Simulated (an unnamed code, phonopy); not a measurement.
## BaS: B_T against temperature, fitted and tested on a withheld row

System: BaS, 1 Ba and 1 S in the cell, space group Fm-3m. Cell as run: a = 4.604, b = 4.604, c = 4.604 Å, angles 60.0, 60.0, 60.0°, 2 atoms. From the study “How BaS (Fm-3m) expands on warming”.

Method: DFT RPBE, scalar-relativistic, plane waves, PAW (unnamed code).

Phonopy-qha, vinet fit of F(V) at each temperature.

Results; the value marked ? is withheld:

| temperature (K) | B_T (GPa) |
| --- | --- |
| 100 | 35.77 |
| 150 | 35.16 |
| 200 | 34.52 |
| 250 | 33.86 |
| 300 | 33.17 |
| 350 | 32.45 |
| 400 | ? |
| 450 | 30.95 |
| 500 | 30.16 |
| 550 | 29.35 |
| 600 | 28.51 |
| 650 | 27.64 |
| 700 | 26.74 |
| 750 | 25.81 |

Q: What B_T should the row at temperature = 400 K hold? Fit a suitable law to the other rows.

**Law.** Once most modes are excited, both the growth of the volume and the vibrations' own part of the curvature go almost in proportion to T, so B_T is close to a straight line. Only rows from 300 K up are used. In symbols, B_T = c0 + c1 τ, τ = T/100 K, with B_T in GPa.

**Fit.** Least squares on 9 rows: the means are 5.38889 for τ and 29.42 for the value; the sums about the means are Sxx = 18.8889 and Sxy = -30.81. So c1 = Sxy/Sxx = -1.6311 and c0 = 29.42 − c1 × 5.38889 = 38.2099.

```
temperature (K)    τ  computed     fit  computed − fit
            300    3     33.17  33.317          -0.147
            350  3.5     32.45  32.501          -0.051
            450  4.5     30.95  30.870           0.080
            500    5     30.16  30.054           0.106
            550  5.5     29.35  29.239           0.111
            600    6     28.51  28.423           0.087
            650  6.5     27.64  27.608           0.032
            700    7     26.74  26.792          -0.052
            750  7.5     25.81  25.977          -0.167
```

The modulus falls by 1.63 GPa for each 100 K, 4.9 % of its value at 300 K.

**Prediction.** At temperature = 400 K, τ = 4, so the law predicts 31.685 GPa. The computed value is 31.71 GPa, 0.025 above the prediction (0.1 % of it). The row lies between fitted rows, so this is an interpolation. The miss is smaller than the rms residual of the fit, 0.102.

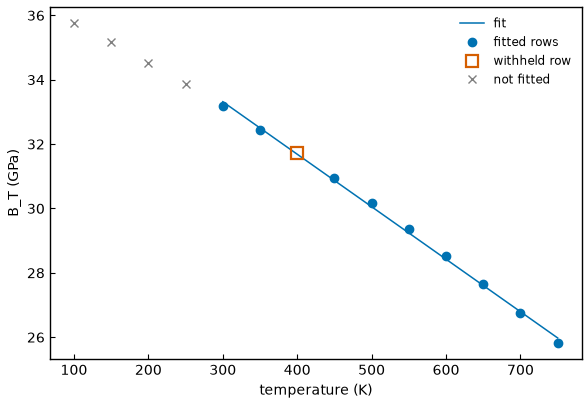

The rows, the fitted law and the withheld row.

Wall times in the study that this comes from, which may hold more runs than are used here (unnamed code, RPBE, BaS, 2 atoms, k-mesh 8×8×8), all on 4 threads of Arm Neoverse V1, shared host:

| run | cutoff | q-mesh | wall time |
| --- | --- | --- | --- |
| cell relaxation | 420 eV | – | 3.1 s |
| DFPT phonons and thermal expansion | 487.2 eV | 4×4×4 | 17 min |

[Logs are printed without paths, hosts, clocks, repeated set-up lines and the standing remarks that a program may print on its own settings, such as how far it seeks lower states.]

[Hosts, paths, dates, database ids (printed as entryN), source tags and the programs' standing remarks are cut or masked in the printed files.]

[A step with changed settings may run another functional than the one named; its input shows which.]

[Pressures of single members of a volume series are the stress at the run's cutoff; with an incomplete basis they can lie off −dE/dV of the same runs, and they are not shown converged.]
